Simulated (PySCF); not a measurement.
# Divinyl sulfide (C₄H₆S): electronic excitations at several levels of theory

How much do the electronic excitations of Divinyl sulfide (C₄H₆S) (`C=CSC=C`) depend on the level of theory, and what does each level cost?

Computed with PySCF 2.14.0, with density-fitted response routines of our own, on a single molecule in the gas phase. Atoms count from 0, in the outputs and in this text.

**Measured values to compare with.**

NIST CCCBDB Release 22 (SRD 101), experimental dipoles reports, for the gas: dipole moment 1.2 D.

The results are compared with them further down.

### 1 Starting geometry

11 atoms, charge 0, multiplicity 1; geometry from: MMFF94s. The atoms were then displaced at random by about 0.03 Å, so the start is not that level's minimum.

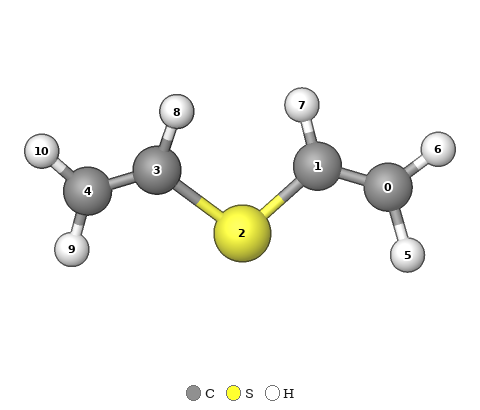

The starting geometry (carbon grey, sulfur yellow, hydrogen white), atoms numbered.

### 2 Relaxing the molecule at PBE0-D3(BJ)/def2-SVP

What the job is given:

```
{"job": {"xc": "PBE0", "basis": "def2-SVP", "d3": "d3bj", "grid": 1, "shake": 0.03, "kind": "geom"}, "charge": 0, "multiplicity": 1}
C     -2.504870     0.134250     0.389400
C     -1.324400    -0.231110     0.225770
S     -0.095460     0.872180    -0.204970
C      1.421450    -0.138620     0.128250
C      2.541690     0.171750    -0.300600
H     -2.850200     1.269040     0.244240
H     -3.331790    -0.490490     0.627310
H     -1.047130    -1.258350     0.346180
H      1.181020    -1.054710     0.749270
H      2.736700     1.101300    -0.787260
H      3.371060    -0.460740    -0.031890
```

Run with:

```console
$ OMP_NUM_THREADS=1 python probes_run.py task.json out
```

The driver reads the jobs from task.json and runs them one after another.

The log of the run:

```text
step   0  E = -553.57044524  max force = 0.163825
step   1  E = -553.60378366  max force = 0.031780
step   2  E = -553.60688737  max force = 0.011246
step   3  E = -553.60739798  max force = 0.004086
step   4  E = -553.60751920  max force = 0.001831
step   5  E = -553.60754538  max force = 0.001447
step   6  E = -553.60758782  max force = 0.000684
step   7  E = -553.60759802  max force = 0.000285
optimisation converged
```

It took 43 s on 1 thread of Intel Xeon Platinum 8175M at 2.50GHz, shared host; peak memory 0.42 GiB.

Along the way:

| step | energy from step 0 (eV) | largest force component (eV/Å) |
| --- | --- | --- |
| 0 | 0.0000 | 8.4242 |
| 1 | -0.9072 | 1.6342 |
| 2 | -0.9916 | 0.5783 |
| 3 | -1.0055 | 0.2101 |
| 4 | -1.0088 | 0.0942 |
| 5 | -1.0095 | 0.0744 |
| 6 | -1.0107 | 0.0352 |
| 7 | -1.0110 | 0.0147 |

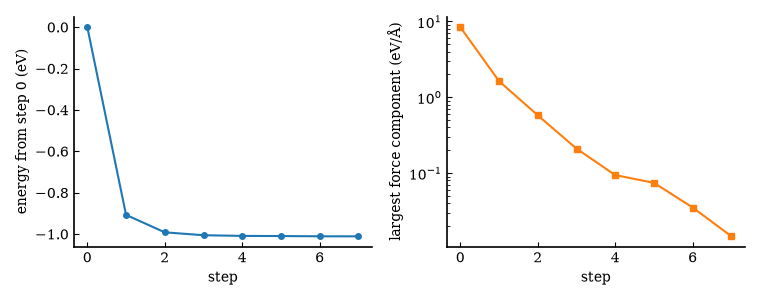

Energy and force, step by step.

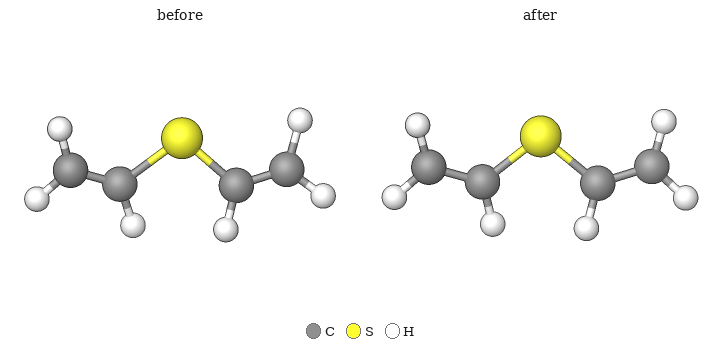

Before and after, at one scale.

Distances of close pairs at the start and the end, largest changes first:

| bond | before (Å) | after (Å) | change (Å) |
| --- | --- | --- | --- |
| C0–H5 | 1.195 | 1.093 | -0.102 |
| S2–C3 | 1.853 | 1.752 | -0.101 |
| C3–C4 | 1.239 | 1.335 | +0.096 |
| C0–C1 | 1.247 | 1.335 | +0.089 |
| C1–S2 | 1.707 | 1.752 | +0.045 |
| C3–H8 | 1.133 | 1.096 | -0.037 |
| C0–H6 | 1.063 | 1.092 | +0.029 |
| C4–H9 | 1.067 | 1.093 | +0.026 |

The end geometry stands in the next job.

| at the end point | value |
| --- | --- |
| point group (found at 0.08 Å tolerance) | C2 |
| rotational constants (GHz, main isotopes) | 19.040, 1.991, 1.807 |
| dipole moment (D) | 1.12 |

### 3 Excited states and response: HF/def2-SVPD

What the job is given:

```
{"job": {"kind": "uv", "xc": "HF", "basis": "def2-SVPD", "ip": true}, "charge": 0, "multiplicity": 1}
C     -2.598479     0.175065     0.491182
C     -1.331850    -0.208003     0.312300
S     -0.042450     0.886815    -0.144162
C      1.368489    -0.134017     0.045462
C      2.593297     0.203174    -0.365612
H     -2.912460     1.216976     0.386108
H     -3.362834    -0.562523     0.744123
H     -1.036713    -1.257655     0.418262
H      1.188223    -1.082323     0.563699
H      2.797584     1.144761    -0.882359
H      3.435260    -0.467770    -0.183303
```

Method: TDDFT HF/def2-SVPD, vertical, gas phase, core orbitals frozen in the response.

The log of the run:

```text
final grid: 88816 points
cycle   1  E = -552.1350180538  dE =  8.428e-01  |g| = 4.175e-01  |ddm| = 4.378e+00
cycle   2  E = -552.1942391820  dE = -5.922e-02  |g| = 1.885e-01  |ddm| = 1.240e+00
cycle   3  E = -552.2039348953  dE = -9.696e-03  |g| = 6.857e-02  |ddm| = 5.971e-01
cycle   4  E = -552.2058157220  dE = -1.881e-03  |g| = 1.485e-02  |ddm| = 1.817e-01
cycle   5  E = -552.2059101443  dE = -9.442e-05  |g| = 4.707e-03  |ddm| = 3.961e-02
cycle   6  E = -552.2059321918  dE = -2.205e-05  |g| = 1.881e-03  |ddm| = 2.190e-02
cycle   7  E = -552.2059352856  dE = -3.094e-06  |g| = 4.391e-04  |ddm| = 1.006e-02
cycle   8  E = -552.2059354866  dE = -2.011e-07  |g| = 1.074e-04  |ddm| = 2.879e-03
cycle   9  E = -552.2059354956  dE = -8.925e-09  |g| = 3.449e-05  |ddm| = 6.034e-04
cycle  10  E = -552.2059354966  dE = -1.075e-09  |g| = 1.314e-05  |ddm| = 1.916e-04
cycle  11  E = -552.2059354968  dE = -1.683e-10  |g| = 3.812e-06  |ddm| = 9.184e-05
converged SCF energy = -552.2059354968

Static polarisability (au): isotropic 74.119, principal 46.970 57.814 117.573

Singlet excitations
state   eV       nm        f      main configurations
  1   5.6410    219.8   0.00063   H->L+1 0.42, H->L+9 0.16, H->L+11 0.09
  2   6.2147    199.5   0.00289   H->L+3 0.74
  3   6.2887    197.2   0.74933   H->L+4 0.65, H->L 0.09
  4   6.4325    192.7   0.14346   H->L+2 0.61, H->L+4 0.14, H->L 0.08
  5   6.7566    183.5   0.02115   H->L 0.73, H->L+2 0.17
  6   7.4337    166.8   0.03716   H->L+8 0.46, H->L+6 0.17, H->L+10 0.11
  7   7.4431    166.6   0.00655   H->L+5 0.36, H->L+1 0.31
  8   7.5733    163.7   0.00456   H->L+5 0.41, H->L+7 0.25, H->L+3 0.08
  9   7.8978    157.0   0.05282   H->L+6 0.57, H-1->L+1 0.13, H->L+10 0.09
 10   7.9561    155.8   0.00049   H->L+9 0.39, H->L+7 0.26, H-1->L 0.09

Triplet excitations (Tamm-Dancoff, eV): 3.2917 3.3576 5.2902 6.2095
Vertical ionisation energy (delta-SCF) = 6.9173 eV
```

Wall time 7.9 s (1 thread of Intel Xeon Platinum 8175M at 2.50GHz, shared host); peak memory 0.64 GiB.

Frontier orbitals and where they lie:

| orbital | eV | atoms |
| --- | --- | --- |
| HOMO−3 | -13.14 | S2 38 %, C1 18 %, C3 18 % |
| HOMO−2 | -12.41 | S2 55 %, C1 14 %, C3 14 % |
| HOMO−1 | -10.94 | C3 22 %, C1 22 %, C4 20 % |
| HOMO | -8.23 | S2 39 %, C0 15 %, C4 15 % |
| LUMO | 2.72 | S2 69 %, H8 6 %, H7 6 % |
| LUMO+1 | 2.81 | S2 50 %, C4 12 %, C0 10 % |
| LUMO+2 | 2.85 | S2 49 %, C0 14 %, C4 12 % |

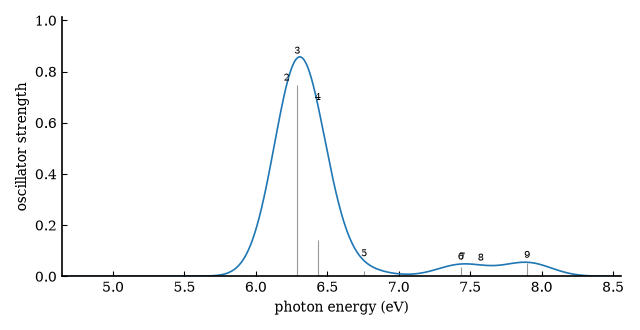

Absorption spectrum from the 10 singlet states computed; above the last one it falls off for lack of states. Lines are broadened to a width of 0.40 eV (Gaussian).

Further results of this job:

| property | computed | measured |
| --- | --- | --- |
| dipole moment (D) | 1.30 | 1.20 |
| polarisability (Å³) | 10.98 | – |
| HOMO–LUMO gap (eV) | 10.94 | – |
| −ε(HOMO) (eV) | 8.23 | – |

Measured: gas; NIST CCCBDB Release 22 (SRD 101), experimental dipoles.

### 4 TDDFT and polarisability: LDA/def2-SVPD

The job, as its differences from that of step 3:

```diff
@@ -1,2 +1,2 @@
-{"job": {"kind": "uv", "xc": "HF", "basis": "def2-SVPD", "ip": true}, "charge": 0, "multiplicity": 1}
+{"job": {"kind": "uv", "xc": "LDA", "basis": "def2-SVPD", "ip": true}, "charge": 0, "multiplicity": 1}
 C     -2.598479     0.175065     0.491182
```

Method: TDDFT LDA/def2-SVPD, vertical, gas phase, core orbitals frozen in the response.

The log of the run:

```text
coarse grid: 9688 points
cycle   1  E = -550.9651140845  dE =  3.425e-01  |g| = 4.903e-01  |ddm| = 5.865e+00
cycle   2  E = -550.8407084464  dE =  1.244e-01  |g| = 8.060e-01  |ddm| = 1.697e+00
cycle   3  E = -551.0169553702  dE = -1.762e-01  |g| = 2.213e-01  |ddm| = 1.278e+00
cycle   4  E = -551.0324054365  dE = -1.545e-02  |g| = 3.748e-02  |ddm| = 3.617e-01
cycle   5  E = -551.0325842594  dE = -1.788e-04  |g| = 2.687e-02  |ddm| = 8.823e-02
cycle   6  E = -551.0327944458  dE = -2.102e-04  |g| = 2.484e-03  |ddm| = 4.753e-02
cycle   7  E = -551.0327962294  dE = -1.784e-06  |g| = 4.243e-04  |ddm| = 6.583e-03
final grid: 88816 points
cycle   8  E = -551.1194002895  dE = -2.577e-05  |g| = 2.848e-03  |ddm| = 1.007e-01
cycle   9  E = -551.1193981298  dE =  2.160e-06  |g| = 4.012e-03  |ddm| = 1.074e-02
cycle  10  E = -551.1194024168  dE = -4.287e-06  |g| = 7.512e-04  |ddm| = 6.072e-03
cycle  11  E = -551.1194025942  dE = -1.773e-07  |g| = 2.806e-04  |ddm| = 1.598e-03
cycle  12  E = -551.1194026096  dE = -1.546e-08  |g| = 1.544e-04  |ddm| = 4.989e-04
cycle  13  E = -551.1194026163  dE = -6.617e-09  |g| = 1.195e-05  |ddm| = 2.424e-04
cycle  14  E = -551.1194026163  dE = -3.934e-11  |g| = 3.897e-06  |ddm| = 2.873e-05
converged SCF energy = -551.1194026163

Static polarisability (au): isotropic 80.275, principal 48.872 62.769 129.184

Singlet excitations
state   eV       nm        f      main configurations
  1   4.6002    269.5   0.00508   H->L+1 0.85
  2   4.6466    266.8   0.34759   H->L 0.92
  3   4.9276    251.6   0.00049   H->L+2 0.92
  4   5.4471    227.6   0.00392   H->L+3 0.99
  5   5.8530    211.8   0.00144   H->L+4 0.99
  6   6.4249    193.0   0.00038   H->L+6 1.00
  7   6.4603    191.9   0.00680   H->L+5 0.82, H-1->L+1 0.10
  8   6.6281    187.1   0.15606   H-1->L+1 0.63, H-3->L 0.15, H->L+5 0.10
  9   6.6561    186.3   0.00729   H->L+7 0.35, H-1->L 0.28, H-2->L 0.26
 10   6.7529    183.6   0.00317   H-2->L 0.53, H->L+7 0.46

Triplet excitations (Tamm-Dancoff, eV): 3.5235 3.7390 4.6984 5.3786
Vertical ionisation energy (delta-SCF) = 8.1459 eV
Vertical electron affinity (delta-SCF) = -1.0941 eV
```

It took 60 s on 1 thread of Intel Xeon Platinum 8175M at 2.50GHz, shared host; peak memory 0.47 GiB.

Key values: HOMO -5.31 eV, LUMO -1.46 eV; lowest singlet 4.60 eV.

### 5 TDDFT and polarisability: PBE/def2-SVPD

The job, as its differences from that of step 4:

```diff
@@ -1,2 +1,2 @@
-{"job": {"kind": "uv", "xc": "LDA", "basis": "def2-SVPD", "ip": true}, "charge": 0, "multiplicity": 1}
+{"job": {"kind": "uv", "xc": "PBE", "basis": "def2-SVPD", "ip": true}, "charge": 0, "multiplicity": 1}
 C     -2.598479     0.175065     0.491182
```

Method: TDDFT PBE/def2-SVPD, vertical, gas phase, core orbitals frozen in the response.

The log of the run:

```text
coarse grid: 9688 points
cycle   1  E = -553.4196465849  dE =  3.525e-01  |g| = 4.731e-01  |ddm| = 5.846e+00
cycle   2  E = -553.3029785265  dE =  1.167e-01  |g| = 7.769e-01  |ddm| = 1.672e+00
cycle   3  E = -553.4690959692  dE = -1.661e-01  |g| = 2.104e-01  |ddm| = 1.255e+00
cycle   4  E = -553.4829833717  dE = -1.389e-02  |g| = 3.570e-02  |ddm| = 3.461e-01
cycle   5  E = -553.4831708431  dE = -1.875e-04  |g| = 2.395e-02  |ddm| = 8.637e-02
cycle   6  E = -553.4833404806  dE = -1.696e-04  |g| = 2.347e-03  |ddm| = 4.563e-02
cycle   7  E = -553.4833420496  dE = -1.569e-06  |g| = 3.882e-04  |ddm| = 6.303e-03
final grid: 88816 points
cycle   8  E = -553.5638934979  dE = -5.597e-06  |g| = 1.326e-02  |ddm| = 1.327e-01
cycle   9  E = -553.5637804353  dE =  1.131e-04  |g| = 2.346e-02  |ddm| = 5.221e-02
cycle  10  E = -553.5639385385  dE = -1.581e-04  |g| = 3.221e-03  |ddm| = 3.652e-02
cycle  11  E = -553.5639418507  dE = -3.312e-06  |g| = 8.824e-04  |ddm| = 5.511e-03
cycle  12  E = -553.5639420683  dE = -2.176e-07  |g| = 1.989e-04  |ddm| = 1.664e-03
cycle  13  E = -553.5639420792  dE = -1.084e-08  |g| = 2.018e-05  |ddm| = 4.249e-04
cycle  14  E = -553.5639420793  dE = -1.198e-10  |g| = 5.721e-06  |ddm| = 8.403e-05
converged SCF energy = -553.5639420793

Static polarisability (au): isotropic 79.322, principal 48.250 62.098 127.617

Singlet excitations
state   eV       nm        f      main configurations
  1   4.6390    267.3   0.00501   H->L+1 0.83, H->L+2 0.09
  2   4.6919    264.3   0.34579   H->L 0.92
  3   4.9406    250.9   0.00071   H->L+2 0.90
  4   5.3846    230.3   0.00413   H->L+3 0.99
  5   5.7132    217.0   0.00130   H->L+4 0.99
  6   6.2770    197.5   0.00049   H->L+6 1.00
  7   6.3938    193.9   0.00218   H->L+5 0.89
  8   6.5711    188.7   0.00621   H->L+7 0.84, H-1->L 0.12
  9   6.6327    186.9   0.10890   H-1->L+1 0.46, H->L+8 0.38, H-3->L 0.10
 10   6.6769    185.7   0.08600   H->L+8 0.60, H-1->L+1 0.24

Triplet excitations (Tamm-Dancoff, eV): 3.4333 3.6627 4.6604 5.3027
Vertical ionisation energy (delta-SCF) = 7.9298 eV
Vertical electron affinity (delta-SCF) = -1.2689 eV
```

Run time: 99 s. Hardware: 1 thread of Intel Xeon Platinum 8175M at 2.50GHz, shared host; peak memory 0.49 GiB.

Key values: HOMO -5.16 eV, LUMO -1.24 eV; lowest singlet 4.64 eV.

### 6 TDDFT and polarisability: B3LYP/def2-SVPD

The job, as its differences from that of step 5:

```diff
@@ -1,2 +1,2 @@
-{"job": {"kind": "uv", "xc": "PBE", "basis": "def2-SVPD", "ip": true}, "charge": 0, "multiplicity": 1}
+{"job": {"kind": "uv", "xc": "B3LYP", "basis": "def2-SVPD", "ip": true}, "charge": 0, "multiplicity": 1}
 C     -2.598479     0.175065     0.491182
```

Level: TDDFT B3LYP/def2-SVPD, vertical, gas phase, core orbitals frozen in the response.

The log of the run:

```text
coarse grid: 9688 points
cycle   1  E = -553.8618878406  dE =  4.237e-01  |g| = 3.586e-01  |ddm| = 5.583e+00
cycle   2  E = -553.8354249699  dE =  2.646e-02  |g| = 4.724e-01  |ddm| = 1.229e+00
cycle   3  E = -553.8946465788  dE = -5.922e-02  |g| = 1.059e-01  |ddm| = 7.547e-01
cycle   4  E = -553.8978480993  dE = -3.202e-03  |g| = 2.361e-02  |ddm| = 1.927e-01
cycle   5  E = -553.8979689800  dE = -1.209e-04  |g| = 1.006e-02  |ddm| = 4.342e-02
cycle   6  E = -553.8979996990  dE = -3.072e-05  |g| = 1.249e-03  |ddm| = 2.094e-02
cycle   7  E = -553.8980001125  dE = -4.135e-07  |g| = 1.899e-04  |ddm| = 2.930e-03
final grid: 88816 points
cycle   8  E = -553.9665513389  dE = -2.183e-05  |g| = 3.894e-03  |ddm| = 9.713e-02
cycle   9  E = -553.9665495591  dE =  1.780e-06  |g| = 4.668e-03  |ddm| = 1.414e-02
cycle  10  E = -553.9665555685  dE = -6.009e-06  |g| = 4.497e-04  |ddm| = 6.872e-03
cycle  11  E = -553.9665556354  dE = -6.690e-08  |g| = 7.988e-05  |ddm| = 1.108e-03
cycle  12  E = -553.9665556363  dE = -9.545e-10  |g| = 5.743e-05  |ddm| = 2.085e-04
cycle  13  E = -553.9665556372  dE = -8.451e-10  |g| = 1.295e-05  |ddm| = 9.618e-05
converged SCF energy = -553.9665556372

Static polarisability (au): isotropic 77.667, principal 47.754 61.006 124.242

Singlet excitations
state   eV       nm        f      main configurations
  1   4.9416    250.9   0.00340   H->L+1 0.59, H->L+2 0.38
  2   5.0868    243.7   0.43072   H->L 0.96
  3   5.2162    237.7   0.00299   H->L+2 0.59, H->L+1 0.36
  4   5.6415    219.8   0.00507   H->L+3 0.99
  5   5.9216    209.4   0.00207   H->L+4 0.98
  6   6.5527    189.2   0.00098   H->L+5 0.96
  7   6.6159    187.4   0.00290   H->L+6 0.92
  8   6.8228    181.7   0.00482   H->L+7 0.94
  9   6.9018    179.6   0.03089   H->L+8 0.90
 10   7.1031    174.5   0.00002   H->L+9 0.87, H-1->L 0.10

Triplet excitations (Tamm-Dancoff, eV): 3.5794 3.7483 4.8287 5.5607
Vertical ionisation energy (delta-SCF) = 8.0046 eV
```

Run time: 36 s. Hardware: 1 thread of Intel Xeon Platinum 8175M at 2.50GHz, shared host; peak memory 0.66 GiB.

In short: HOMO -5.92 eV, LUMO -0.47 eV; lowest singlet 4.94 eV.

### 7 TDDFT and polarisability: PBE0/def2-SVPD

The job, as its differences from that of step 6:

```diff
@@ -1,2 +1,2 @@
-{"job": {"kind": "uv", "xc": "B3LYP", "basis": "def2-SVPD", "ip": true}, "charge": 0, "multiplicity": 1}
+{"job": {"kind": "uv", "xc": "PBE0", "basis": "def2-SVPD", "ip": true}, "charge": 0, "multiplicity": 1}
 C     -2.598479     0.175065     0.491182
```

Level: TDDFT PBE0/def2-SVPD, vertical, gas phase, core orbitals frozen in the response.

The log of the run:

```text
coarse grid: 9688 points
cycle   1  E = -553.5237164715  dE =  4.445e-01  |g| = 3.194e-01  |ddm| = 5.262e+00
cycle   2  E = -553.5086785074  dE =  1.504e-02  |g| = 3.993e-01  |ddm| = 1.045e+00
cycle   3  E = -553.5499357484  dE = -4.126e-02  |g| = 8.967e-02  |ddm| = 6.697e-01
cycle   4  E = -553.5521900842  dE = -2.254e-03  |g| = 2.059e-02  |ddm| = 1.694e-01
cycle   5  E = -553.5522884151  dE = -9.833e-05  |g| = 7.491e-03  |ddm| = 4.034e-02
cycle   6  E = -553.5523056916  dE = -1.728e-05  |g| = 1.047e-03  |ddm| = 1.702e-02
cycle   7  E = -553.5523059829  dE = -2.913e-07  |g| = 1.793e-04  |ddm| = 2.542e-03
final grid: 88816 points
cycle   8  E = -553.6126732827  dE = -1.503e-05  |g| = 7.782e-03  |ddm| = 9.047e-02
cycle   9  E = -553.6126634698  dE =  9.813e-06  |g| = 9.680e-03  |ddm| = 2.730e-02
cycle  10  E = -553.6126898396  dE = -2.637e-05  |g| = 6.018e-04  |ddm| = 1.520e-02
cycle  11  E = -553.6126899475  dE = -1.079e-07  |g| = 2.234e-04  |ddm| = 1.430e-03
cycle  12  E = -553.6126899590  dE = -1.145e-08  |g| = 8.727e-05  |ddm| = 4.547e-04
cycle  13  E = -553.6126899610  dE = -2.074e-09  |g| = 1.037e-05  |ddm| = 1.890e-04
cycle  14  E = -553.6126899611  dE = -2.774e-11  |g| = 2.521e-06  |ddm| = 2.807e-05
converged SCF energy = -553.6126899611

Static polarisability (au): isotropic 76.791, principal 47.445 60.196 122.731

Singlet excitations
state   eV       nm        f      main configurations
  1   5.0797    244.1   0.00324   H->L+1 0.55, H->L+2 0.42
  2   5.2258    237.3   0.45961   H->L 0.96
  3   5.3769    230.6   0.00348   H->L+2 0.55, H->L+1 0.41
  4   5.8885    210.6   0.00475   H->L+3 0.97
  5   6.1729    200.9   0.00255   H->L+4 0.97
  6   6.7879    182.7   0.00194   H->L+6 0.91
  7   6.8295    181.5   0.00132   H->L+5 0.95
  8   7.0678    175.4   0.00447   H->L+7 0.91
  9   7.1743    172.8   0.03828   H->L+8 0.83
 10   7.3624    168.4   0.00003   H->L+9 0.85, H-1->L 0.10

Triplet excitations (Tamm-Dancoff, eV): 3.5507 3.7374 4.9153 5.7767
Vertical ionisation energy (delta-SCF) = 8.0070 eV
```

Wall time 33 s (1 thread of Intel Xeon Platinum 8175M at 2.50GHz, shared host); peak memory 0.66 GiB.

This run: HOMO -6.12 eV, LUMO -0.25 eV; lowest singlet 5.08 eV.

### 8 Excited states and response: BHandHLYP/def2-SVPD

The job, as its differences from that of step 7:

```diff
@@ -1,2 +1,2 @@
-{"job": {"kind": "uv", "xc": "PBE0", "basis": "def2-SVPD", "ip": true}, "charge": 0, "multiplicity": 1}
+{"job": {"kind": "uv", "xc": "BHandHLYP", "basis": "def2-SVPD", "ip": true}, "charge": 0, "multiplicity": 1}
 C     -2.598479     0.175065     0.491182
```

With the program's defaults for keys left out, this is: TDDFT BHandHLYP/def2-SVPD, vertical, gas phase, core orbitals frozen in the response.

The log of the run:

```text
coarse grid: 9688 points
cycle   1  E = -553.7644615213  dE =  5.643e-01  |g| = 2.846e-01  |ddm| = 4.951e+00
cycle   2  E = -553.7754658483  dE = -1.100e-02  |g| = 2.493e-01  |ddm| = 9.772e-01
cycle   3  E = -553.7903983525  dE = -1.493e-02  |g| = 6.304e-02  |ddm| = 4.977e-01
cycle   4  E = -553.7914976784  dE = -1.099e-03  |g| = 1.953e-02  |ddm| = 1.182e-01
cycle   5  E = -553.7916064102  dE = -1.087e-04  |g| = 2.621e-03  |ddm| = 4.183e-02
cycle   6  E = -553.7916088304  dE = -2.420e-06  |g| = 1.043e-03  |ddm| = 7.973e-03
final grid: 88816 points
cycle   7  E = -553.8362620543  dE = -1.095e-05  |g| = 2.466e-03  |ddm| = 5.964e-02
cycle   8  E = -553.8362624871  dE = -4.328e-07  |g| = 2.183e-03  |ddm| = 8.815e-03
cycle   9  E = -553.8362637936  dE = -1.306e-06  |g| = 1.819e-04  |ddm| = 3.583e-03
cycle  10  E = -553.8362638009  dE = -7.338e-09  |g| = 1.081e-04  |ddm| = 4.832e-04
cycle  11  E = -553.8362638039  dE = -3.017e-09  |g| = 2.961e-05  |ddm| = 2.106e-04
cycle  12  E = -553.8362638042  dE = -2.899e-10  |g| = 4.987e-06  |ddm| = 7.209e-05
converged SCF energy = -553.8362638042

Static polarisability (au): isotropic 75.448, principal 46.975 59.256 120.114

Singlet excitations
state   eV       nm        f      main configurations
  1   5.2674    235.4   0.00142   H->L+2 0.50, H->L+1 0.34
  2   5.6562    219.2   0.58017   H->L 0.96
  3   5.6829    218.2   0.01159   H->L+1 0.62, H->L+2 0.31
  4   6.0523    204.9   0.00700   H->L+3 0.88
  5   6.3099    196.5   0.00469   H->L+4 0.91
  6   6.9825    177.6   0.01035   H->L+6 0.45, H->L+8 0.39
  7   7.0139    176.8   0.00200   H->L+5 0.71, H->L+2 0.14
  8   7.2142    171.9   0.00452   H->L+7 0.85
  9   7.3580    168.5   0.04107   H->L+6 0.46, H->L+8 0.32
 10   7.5384    164.5   0.00016   H->L+9 0.86

Triplet excitations (Tamm-Dancoff, eV): 3.6201 3.7344 5.0474 5.9443
Vertical ionisation energy (delta-SCF) = 7.9056 eV
```

Run time: 34 s. Hardware: 1 thread of Intel Xeon Platinum 8175M at 2.50GHz, shared host; peak memory 0.66 GiB.

Key values: HOMO -6.96 eV, LUMO 0.86 eV; lowest singlet 5.27 eV.

[end of part 1 of 2]
